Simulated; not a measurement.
# BH3 (triplet): the correlation ladder at distance B1–H3 = 1.624 Å, cc-pVDZ

How much of the correlation energy of BH3 (triplet) does each wave-function method recover here?

Program: an electronic-structure code, Gaussian basis. Level of theory: cc-pVDZ, core rule «outside noble gas», up to 1 orbitals frozen. These are calculated values, not measurements.

To be run: UHF; CCSD(T) on ROHF; CCSD(T) on UHF; BCCD(T) on ROHF; CISD; CCSDT(Q) on ROHF; CCSDT(Q) on UHF; CASSCF and MRCISD+Q, 4 electrons in 4 orbitals; CASSCF and NEVPT2, 4 electrons in 4 orbitals; CASSCF and MRCISD+Q, 6 electrons in 7 orbitals; CASSCF and NEVPT2, 6 electrons in 7 orbitals; Full CI.

16 further runs of the same task are left out: 15 that didn't finish, 1 set aside as unsound or not needed.

## Step 1: What is computed

The geometry derives from a PBE0/def2-TZVP stationary point (not a proven minimum). One bond is set to the value named and the two fragments are kept rigid.

4 atoms, charge 0, spin multiplicity 3.

Atoms are counted from 1 here; the program's logs count them from 0.

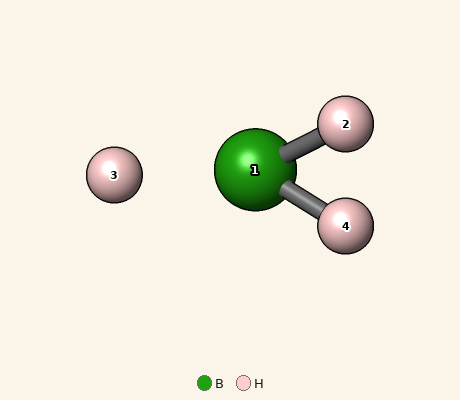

The structure; boron green, hydrogen pink; atoms are numbered from 1 in the order of the file.

In the tables R marks a restricted open-shell determinant and U an unrestricted one; 'pair' is the active space of 4 electrons in 4 orbitals; 'valence' is the active space of 6 electrons in 7 orbitals; energies count from the table's Hartree-Fock row.

## Step 2: UHF

Contents of in.yaml:

```yaml
crystal:
  periodic: [false, false, false]
  atoms:
    - {symbol: B, position_ang: [-0.134353, 0.000010, 0.063802]}
    - {symbol: H, position_ang: [0.291957, 0.539089, -1.017137]}
    - {symbol: H, position_ang: [0.857221, -0.000067, 1.349943]}
    - {symbol: H, position_ang: [0.291874, -0.539132, -1.017138]}
basis:
  gaussian: {orbitals: cc-pVDZ}
magnetization: {spin_polarized: true, initial_magnetization: 2}
hamiltonian: {xc: hf}
output: {orbitals: {seedname: orbitals}}
```

Run with:

```
dft run in.yaml --threads 1 --pin off --events-out ev --progress --plain --max-ram 2393MiB
```

What it wrote:

```text
Functional definition: HF
  name "HF"
  cite "Fock, Z. Phys. 61, 126 (1930) doi:10.1007/BF01340294"
  parent pbe
  exchange = exact_x
  correlation = 0
263 factors; integrals over basis functions are off by at most 1.3e-3 eV
mean field evaluation 1: about -712.2286 eV, gradient 8.3e0 eV
mean field evaluation 2: about -712.2294 eV, gradient 8.3e0 eV
mean field evaluation 4: about -713.2280 eV, gradient 1.1e0 eV
mean field evaluation 8: about -713.2858 eV, gradient 1.2e-1 eV
mean field -713.28673507 eV, -26.2128040307 hartree, gradient 7.0e-5 eV, S^2 2.013394; 0 other end points of the search recorded, 0 dependent functions left out
reference -713.28673507 eV, -26.2128040307 hartree; 5, 3 occupied and 24, 26 virtual orbitals, 263 factors
Total energy: -713.28673507 eV, -26.2128040307 hartree
```

Run time: 0.09 s. Hardware: 1 thread of Arm Neoverse V2, shared host.

From the report: ⟨S²⟩ of the determinant 2.013 (pure triplet: 2.00).

## Step 3: CCSD(T) on ROHF

in.yaml: that of step 2 with these lines changed.

```diff
@@ -9,4 +9,3 @@
   gaussian: {orbitals: cc-pVDZ}
-magnetization: {spin_polarized: true, initial_magnetization: 2}
-hamiltonian: {xc: hf}
-output: {orbitals: {seedname: orbitals}}
+magnetization: {spin_polarized: false, initial_magnetization: 2}
+correlation: {method: ccsd_t, electrons: outside_noble_gas}
```

Launched as before.

What it wrote:

```text
Functional definition: HF
  name "HF"
  cite "Fock, Z. Phys. 61, 126 (1930) doi:10.1007/BF01340294"
  parent pbe
  exchange = exact_x
  correlation = 0
263 factors; integrals over basis functions are off by at most 1.3e-3 eV
mean field evaluation 1: about -712.1569 eV, gradient 9.9e0 eV
mean field evaluation 2: about -712.1576 eV, gradient 9.9e0 eV
mean field evaluation 4: about -713.2004 eV, gradient 7.6e-1 eV
mean field evaluation 8: about -713.2108 eV, gradient 5.4e-4 eV
mean field evaluation 16: about -713.2108 eV, gradient 1.5e-6 eV
mean field -713.21080117 eV, -26.2100135113 hartree, gradient 1.5e-6 eV, S^2 2.000000; 1 other end points of the search recorded, 0 dependent functions left out
mean field evaluation 32: about -713.2280 eV, gradient 1.1e0 eV
determinant -713.21080117 eV, -26.2100135113 hartree, with singles and doubles -716.32007111 eV, -26.3242770740 hartree
determinant -709.88625134 eV, -26.0878385586 hartree, with singles and doubles -712.80015743 eV, -26.1949226321 hartree
1 core orbitals not correlated: weight in the atoms' cores, before any rotation towards them, 1.000 or more for the frozen orbitals, at most 0.000 for the correlated occupied ones
reference -713.21080117 eV, -26.2100135113 hartree; 4, 2 occupied and 24, 26 virtual orbitals, 263 factors
second order -2.39935101 eV of doubles, -0.04617102 eV of singles
cycle   1  -3.10944146 eV  change   -1.7e-4 eV  update   3.3e-4
cycle   2  -3.10957820 eV  change   -1.4e-4 eV  update   2.2e-4
cycle   3  -3.10958775 eV  change   -9.5e-6 eV  update   8.5e-5
cycle   4  -3.10956234 eV  change    2.5e-5 eV  update   3.3e-5
cycle   5  -3.10958884 eV  change   -2.7e-5 eV  update   1.1e-5
cycle   6  -3.10959593 eV  change   -7.1e-6 eV  update   4.4e-6
perturbative correction -0.07062362 eV, -0.0025953702 hartree
Total energy: -716.39102072 eV, -26.3268844242 hartree
```

It took 0.36 s on 1 thread of Arm Neoverse V2, shared host.

From the report: correlation -3.1802 eV; T1 0.019; largest double amplitude 0.06.

## Step 4: CCSD(T) on UHF

in.yaml: that of step 3 with these lines changed.

```diff
@@ -9,3 +9,3 @@
   gaussian: {orbitals: cc-pVDZ}
-magnetization: {spin_polarized: false, initial_magnetization: 2}
+magnetization: {spin_polarized: true, initial_magnetization: 2}
 correlation: {method: ccsd_t, electrons: outside_noble_gas}
```

The command is unchanged.

What it wrote:

```text
Functional definition: HF
  name "HF"
  cite "Fock, Z. Phys. 61, 126 (1930) doi:10.1007/BF01340294"
  parent pbe
  exchange = exact_x
  correlation = 0
263 factors; integrals over basis functions are off by at most 1.3e-3 eV
mean field evaluation 1: about -712.2286 eV, gradient 8.3e0 eV
mean field evaluation 2: about -712.2294 eV, gradient 8.3e0 eV
mean field evaluation 4: about -713.2280 eV, gradient 1.1e0 eV
mean field evaluation 8: about -713.2858 eV, gradient 1.2e-1 eV
mean field evaluation 16: about -713.0393 eV, gradient 3.2e0 eV
mean field evaluation 32: about -710.0020 eV, gradient 1.5e-2 eV
mean field -713.28673507 eV, -26.2128040307 hartree, gradient 1.8e-6 eV, S^2 2.013394; 1 other end points of the search recorded, 0 dependent functions left out
determinant -713.28673507 eV, -26.2128040307 hartree, with singles and doubles -716.32072817 eV, -26.3243012206 hartree
determinant -710.00200165 eV, -26.0920923041 hartree, with singles and doubles -712.80096240 eV, -26.1949522144 hartree
1 core orbitals not correlated: weight in the atoms' cores, before any rotation towards them, 1.000 or more for the frozen orbitals, at most 0.000 for the correlated occupied ones
reference -713.28673507 eV, -26.2128040307 hartree; 4, 2 occupied and 24, 26 virtual orbitals, 263 factors
second order -2.36342058 eV of doubles, -0.00000000 eV of singles
cycle   1  -3.03425877 eV  change   -2.7e-4 eV  update   3.5e-4
cycle   2  -3.03442908 eV  change   -1.7e-4 eV  update   2.2e-4
cycle   3  -3.03445575 eV  change   -2.7e-5 eV  update   9.4e-5
cycle   4  -3.03442766 eV  change    2.8e-5 eV  update   4.1e-5
cycle   5  -3.03446263 eV  change   -3.5e-5 eV  update   1.1e-5
cycle   6  -3.03447220 eV  change   -9.6e-6 eV  update   2.7e-6
cycle   7  -3.03447281 eV  change   -6.0e-7 eV  update   1.5e-6
perturbative correction -0.06965944 eV, -0.0025599371 hartree
Total energy: -716.39086731 eV, -26.3268787866 hartree
```

It took 0.33 s on 1 thread of Arm Neoverse V2, shared host.

From the report: ⟨S²⟩ of the determinant 2.013 (pure triplet: 2.00); correlation -3.1041 eV; T1 0.016; largest double amplitude 0.06.

## Step 5: BCCD(T) on ROHF

in.yaml: that of step 4 with these lines changed.

```diff
@@ -9,3 +9,3 @@
   gaussian: {orbitals: cc-pVDZ}
-magnetization: {spin_polarized: true, initial_magnetization: 2}
-correlation: {method: ccsd_t, electrons: outside_noble_gas}
+magnetization: {spin_polarized: false, initial_magnetization: 2}
+correlation: {method: bccd_t, electrons: outside_noble_gas}
```

Same command.

What it wrote:

```text
Functional definition: HF
  name "HF"
  cite "Fock, Z. Phys. 61, 126 (1930) doi:10.1007/BF01340294"
  parent pbe
  exchange = exact_x
  correlation = 0
263 factors; integrals over basis functions are off by at most 1.3e-3 eV
mean field evaluation 1: about -712.1569 eV, gradient 9.9e0 eV
mean field evaluation 2: about -712.1576 eV, gradient 9.9e0 eV
mean field evaluation 4: about -713.2004 eV, gradient 7.6e-1 eV
mean field evaluation 8: about -713.2108 eV, gradient 5.4e-4 eV
mean field evaluation 16: about -713.2108 eV, gradient 1.5e-6 eV
mean field -713.21080117 eV, -26.2100135113 hartree, gradient 1.5e-6 eV, S^2 2.000000; 1 other end points of the search recorded, 0 dependent functions left out
mean field evaluation 32: about -713.2280 eV, gradient 1.1e0 eV
determinant -713.21080117 eV, -26.2100135113 hartree, with singles and doubles -716.32007111 eV, -26.3242770740 hartree
determinant -709.88625134 eV, -26.0878385586 hartree, with singles and doubles -712.80015743 eV, -26.1949226321 hartree
1 core orbitals not correlated: weight in the atoms' cores, before any rotation towards them, 1.000 or more for the frozen orbitals, at most 0.000 for the correlated occupied ones
reference -713.21080117 eV, -26.2100135113 hartree; 4, 2 occupied and 24, 26 virtual orbitals, 263 factors
second order -2.39935101 eV of doubles, -0.04617102 eV of singles
cycle   1  -3.10932403 eV  change   -5.4e-5 eV  update   4.4e-3
cycle   2  -3.10835165 eV  change    9.7e-4 eV  update   1.2e-3
cycle   3  -3.10803255 eV  change    3.2e-4 eV  update   7.6e-4
cycle   4  -3.10806670 eV  change   -3.4e-5 eV  update   3.3e-4
cycle   5  -3.10802552 eV  change    4.1e-5 eV  update   9.5e-5
cycle   6  -3.10802663 eV  change   -1.1e-6 eV  update   3.3e-5
cycle   7  -3.10803292 eV  change   -6.3e-6 eV  update   1.5e-5
cycle   8  -3.10803053 eV  change    2.4e-6 eV  update   6.6e-6
perturbative correction -0.07172642 eV, -0.0026358973 hartree
Total energy: -716.39055812 eV, -26.3268674241 hartree
```

Run time: 0.42 s. Hardware: 1 thread of Arm Neoverse V2, shared host.

From the report: correlation -3.1798 eV; largest double amplitude 0.06.

## Step 6: CISD

in.yaml: that of step 5 with these lines changed.

```diff
@@ -10,2 +10,2 @@
 magnetization: {spin_polarized: false, initial_magnetization: 2}
-correlation: {method: bccd_t, electrons: outside_noble_gas}
+correlation: {active_space: {ras: {orbitals: [2, 2, 24], electrons: 6, max_holes: 2, max_particles: 2}, fixed_orbitals: true}}
```

The command is unchanged.

What it wrote:

```text
Functional definition: HF
  name "HF"
  cite "Fock, Z. Phys. 61, 126 (1930) doi:10.1007/BF01340294"
  parent pbe
  exchange = exact_x
  correlation = 0
263 factors; integrals over basis functions are off by at most 1.3e-3 eV
mean field evaluation 1: about -712.1569 eV, gradient 9.9e0 eV
mean field evaluation 2: about -712.1576 eV, gradient 9.9e0 eV
mean field evaluation 4: about -713.2004 eV, gradient 7.6e-1 eV
mean field evaluation 8: about -713.2108 eV, gradient 5.4e-4 eV
mean field -713.21080117 eV, -26.2100135113 hartree, gradient 1.5e-6 eV, S^2 2.000000; 0 other end points of the search recorded, 0 dependent functions left out
reference -713.21080117 eV, -26.2100135113 hartree; 5, 3 occupied and 24, 26 virtual orbitals, 263 factors
state -716.23615856 eV, -26.3211933448 hartree
Total energy: -716.23615856 eV, -26.3211933448 hartree
```

Run time: 0.33 s. Hardware: 1 thread of Arm Neoverse V2, shared host.

From the report: 11,676 determinants.

## Step 7: CCSDT(Q) on ROHF

in.yaml: that of step 6 with these lines changed.

```diff
@@ -10,2 +10,2 @@
 magnetization: {spin_polarized: false, initial_magnetization: 2}
-correlation: {active_space: {ras: {orbitals: [2, 2, 24], electrons: 6, max_holes: 2, max_particles: 2}, fixed_orbitals: true}}
+correlation: {method: ccsdt_q, electrons: outside_noble_gas}
```

Launched as before.

What it wrote:

```text
Functional definition: HF
  name "HF"
  cite "Fock, Z. Phys. 61, 126 (1930) doi:10.1007/BF01340294"
  parent pbe
  exchange = exact_x
  correlation = 0
529 factors; integrals over basis functions are off by at most 1.6e-7 eV
mean field evaluation 1: about -712.1569 eV, gradient 9.9e0 eV
mean field evaluation 2: about -712.1576 eV, gradient 9.9e0 eV
mean field evaluation 4: about -713.2004 eV, gradient 7.6e-1 eV
mean field evaluation 8: about -713.2108 eV, gradient 5.4e-4 eV
mean field evaluation 16: about -713.2108 eV, gradient 1.5e-6 eV
mean field -713.21080648 eV, -26.2100137064 hartree, gradient 1.5e-6 eV, S^2 2.000000; 1 other end points of the search recorded, 0 dependent functions left out
mean field evaluation 32: about -713.2280 eV, gradient 1.1e0 eV
determinant -713.21080648 eV, -26.2100137064 hartree, with singles and doubles -716.32006839 eV, -26.3242769743 hartree
determinant -709.88625694 eV, -26.0878387643 hartree, with singles and doubles -712.80015382 eV, -26.1949224994 hartree
1 core orbitals not correlated: weight in the atoms' cores, before any rotation towards them, 1.000 or more for the frozen orbitals, at most 0.000 for the correlated occupied ones
reference -713.21080648 eV, -26.2100137064 hartree; 4, 2 occupied and 24, 26 virtual orbitals, 529 factors
second order -2.39936536 eV of doubles, -0.04617116 eV of singles
cycle   1  -2.91071114 eV  change   -4.6e-1 eV  update   5.7e-2
cycle   2  -3.17844574 eV  change   -2.7e-1 eV  update   2.6e-2
cycle   3  -3.19653052 eV  change   -1.8e-2 eV  update   7.8e-3
cycle   4  -3.19960879 eV  change   -3.1e-3 eV  update   3.5e-3
cycle   5  -3.19871574 eV  change    8.9e-4 eV  update   1.6e-3
cycle   6  -3.19922384 eV  change   -5.1e-4 eV  update   7.3e-4
cycle   7  -3.19981446 eV  change   -5.9e-4 eV  update   3.3e-4
cycle   8  -3.19973889 eV  change    7.6e-5 eV  update   1.2e-4
cycle   9  -3.19967411 eV  change    6.5e-5 eV  update   4.6e-5
cycle  10  -3.19969619 eV  change   -2.2e-5 eV  update   2.2e-5
cycle  11  -3.19970907 eV  change   -1.3e-5 eV  update   1.2e-5
cycle  12  -3.19970871 eV  change    3.5e-7 eV  update   6.4e-6
cycle  13  -3.19970069 eV  change    8.0e-6 eV  update   2.6e-6
cycle  14  -3.19970056 eV  change    1.3e-7 eV  update   1.1e-6
cycle  15  -3.19970148 eV  change   -9.1e-7 eV  update   4.8e-7
cycle  16  -3.19970188 eV  change   -4.0e-7 eV  update   2.0e-7
perturbative correction -0.00163423 eV, -0.0000600569 hartree
Total energy: -716.41214259 eV, -26.3276606384 hartree
```

Wall time 2.4 s (1 thread of Arm Neoverse V2, shared host).

From the report: correlation -3.2013 eV; T1 0.018; largest double amplitude 0.06.

## Step 8: CCSDT(Q) on UHF

in.yaml: that of step 7 with these lines changed.

```diff
@@ -9,3 +9,3 @@
   gaussian: {orbitals: cc-pVDZ}
-magnetization: {spin_polarized: false, initial_magnetization: 2}
+magnetization: {spin_polarized: true, initial_magnetization: 2}
 correlation: {method: ccsdt_q, electrons: outside_noble_gas}
```

Same command.

What it wrote:

```text
Functional definition: HF
  name "HF"
  cite "Fock, Z. Phys. 61, 126 (1930) doi:10.1007/BF01340294"
  parent pbe
  exchange = exact_x
  correlation = 0
529 factors; integrals over basis functions are off by at most 1.6e-7 eV
mean field evaluation 1: about -712.2286 eV, gradient 8.3e0 eV
mean field evaluation 2: about -712.2294 eV, gradient 8.3e0 eV
mean field evaluation 4: about -713.2280 eV, gradient 1.1e0 eV
mean field evaluation 8: about -713.2858 eV, gradient 1.2e-1 eV
mean field evaluation 16: about -713.0393 eV, gradient 3.2e0 eV
mean field evaluation 32: about -710.0020 eV, gradient 1.5e-2 eV
mean field -713.28674058 eV, -26.2128042330 hartree, gradient 1.8e-6 eV, S^2 2.013394; 1 other end points of the search recorded, 0 dependent functions left out
determinant -713.28674058 eV, -26.2128042330 hartree, with singles and doubles -716.32072551 eV, -26.3243011228 hartree
determinant -710.00200837 eV, -26.0920925510 hartree, with singles and doubles -712.80095862 eV, -26.1949520756 hartree
1 core orbitals not correlated: weight in the atoms' cores, before any rotation towards them, 1.000 or more for the frozen orbitals, at most 0.000 for the correlated occupied ones
reference -713.28674058 eV, -26.2128042330 hartree; 4, 2 occupied and 24, 26 virtual orbitals, 529 factors
second order -2.36343451 eV of doubles, -0.00000000 eV of singles
cycle   1  -2.82549952 eV  change   -4.6e-1 eV  update   5.8e-2
cycle   2  -3.09639752 eV  change   -2.7e-1 eV  update   2.7e-2
cycle   3  -3.11795576 eV  change   -2.2e-2 eV  update   9.4e-3
cycle   4  -3.12319933 eV  change   -5.2e-3 eV  update   4.7e-3
cycle   5  -3.12283675 eV  change    3.6e-4 eV  update   2.2e-3
cycle   6  -3.12361793 eV  change   -7.8e-4 eV  update   7.8e-4
cycle   7  -3.12416311 eV  change   -5.5e-4 eV  update   3.5e-4
cycle   8  -3.12406784 eV  change    9.5e-5 eV  update   1.6e-4
cycle   9  -3.12400125 eV  change    6.7e-5 eV  update   6.4e-5
cycle  10  -3.12404108 eV  change   -4.0e-5 eV  update   2.6e-5
cycle  11  -3.12405470 eV  change   -1.4e-5 eV  update   1.3e-5
cycle  12  -3.12405426 eV  change    4.4e-7 eV  update   6.8e-6
cycle  13  -3.12404583 eV  change    8.4e-6 eV  update   3.3e-6
cycle  14  -3.12404592 eV  change   -9.7e-8 eV  update   1.5e-6
cycle  15  -3.12404741 eV  change   -1.5e-6 eV  update   6.7e-7
cycle  16  -3.12404787 eV  change   -4.6e-7 eV  update   2.6e-7
perturbative correction -0.00163661 eV, -0.0000601444 hartree
Total energy: -716.41242506 eV, -26.3276710191 hartree
```

It took 2.3 s on 1 thread of Arm Neoverse V2, shared host.

From the report: ⟨S²⟩ of the determinant 2.013 (pure triplet: 2.00); correlation -3.1257 eV; T1 0.017; largest double amplitude 0.06.

## Step 9: CASSCF and MRCISD+Q, 4 electrons in 4 orbitals

in.yaml: that of step 8 with these lines changed.

```diff
@@ -9,3 +9,3 @@
   gaussian: {orbitals: cc-pVDZ}
-magnetization: {spin_polarized: true, initial_magnetization: 2}
-correlation: {method: ccsdt_q, electrons: outside_noble_gas}
+magnetization: {spin_polarized: false, initial_magnetization: 2}
+correlation: {method: fic_mrcisd_q, electrons: outside_noble_gas, active_space: {window: {electrons: 4, orbitals: 4}}}
```

Launched as before.

What it wrote:

```text
Functional definition: HF
  name "HF"
  cite "Fock, Z. Phys. 61, 126 (1930) doi:10.1007/BF01340294"
  parent pbe
  exchange = exact_x
  correlation = 0
263 factors; integrals over basis functions are off by at most 1.3e-3 eV
mean field evaluation 1: about -712.1569 eV, gradient 9.9e0 eV
mean field evaluation 2: about -712.1576 eV, gradient 9.9e0 eV
mean field evaluation 4: about -713.2004 eV, gradient 7.6e-1 eV
mean field evaluation 8: about -713.2108 eV, gradient 5.4e-4 eV
mean field -713.21080117 eV, -26.2100135113 hartree, gradient 1.5e-6 eV, S^2 2.000000; 0 other end points of the search recorded, 0 dependent functions left out
reference -713.21080117 eV, -26.2100135113 hartree; 5, 3 occupied and 24, 26 virtual orbitals, 263 factors
state -713.88239531 eV, -26.2346941409 hartree
contracted CI cycle   1: correlation 0.00000000 eV, 0.0000000000 hartree, residual 1.19e1 eV
contracted CI cycle   2: correlation -2.32931969 eV, -0.0856009198 hartree, residual 1.97e0 eV
contracted CI cycle   3: correlation -2.40346160 eV, -0.0883255848 hartree, residual 4.84e-1 eV
contracted CI cycle   4: correlation -2.40804125 eV, -0.0884938838 hartree, residual 1.28e-1 eV
contracted CI cycle   5: correlation -2.40835787 eV, -0.0885055192 hartree, residual 4.10e-2 eV
contracted CI cycle   6: correlation -2.40839285 eV, -0.0885068048 hartree, residual 1.53e-2 eV
contracted CI cycle   7: correlation -2.40839753 eV, -0.0885069769 hartree, residual 4.62e-3 eV
contracted CI cycle   8: correlation -2.40839798 eV, -0.0885069933 hartree, residual 1.52e-3 eV
contracted CI cycle   9: correlation -2.40839803 eV, -0.0885069950 hartree, residual 4.69e-4 eV
state -713.88239531 eV, -26.2346941409 hartree; corrected -716.41100344 eV, -26.3276187758 hartree
Total energy: -716.41100344 eV, -26.3276187758 hartree
```

It took 0.3 s on 1 thread of Arm Neoverse V2, shared host.

From the report: 18 determinants; active occupations 1.94, 1.00, 1.00, 0.06.

## Step 10: CASSCF and NEVPT2, 4 electrons in 4 orbitals

in.yaml: that of step 9 with these lines changed.

```diff
@@ -10,2 +10,2 @@
 magnetization: {spin_polarized: false, initial_magnetization: 2}
-correlation: {method: fic_mrcisd_q, electrons: outside_noble_gas, active_space: {window: {electrons: 4, orbitals: 4}}}
+correlation: {method: sc_nevpt2, electrons: outside_noble_gas, active_space: {window: {electrons: 4, orbitals: 4}}}
```

Launched as before.

What it wrote:

```text
Functional definition: HF
  name "HF"
  cite "Fock, Z. Phys. 61, 126 (1930) doi:10.1007/BF01340294"
  parent pbe
  exchange = exact_x
  correlation = 0
263 factors; integrals over basis functions are off by at most 1.3e-3 eV
mean field evaluation 1: about -712.1569 eV, gradient 9.9e0 eV
mean field evaluation 2: about -712.1576 eV, gradient 9.9e0 eV
mean field evaluation 4: about -713.2004 eV, gradient 7.6e-1 eV
mean field evaluation 8: about -713.2108 eV, gradient 5.4e-4 eV
mean field -713.21080117 eV, -26.2100135113 hartree, gradient 1.5e-6 eV, S^2 2.000000; 0 other end points of the search recorded, 0 dependent functions left out
reference -713.21080117 eV, -26.2100135113 hartree; 5, 3 occupied and 24, 26 virtual orbitals, 263 factors
state -713.88239531 eV, -26.2346941409 hartree
state -713.88239531 eV, -26.2346941409 hartree; corrected -715.77922007 eV, -26.3044011650 hartree
Total energy: -715.77922007 eV, -26.3044011650 hartree
```

It took 0.12 s on 1 thread of Arm Neoverse V2, shared host.

From the report: 18 determinants; active occupations 1.94, 1.00, 1.00, 0.06.

[end of part 1 of 2]
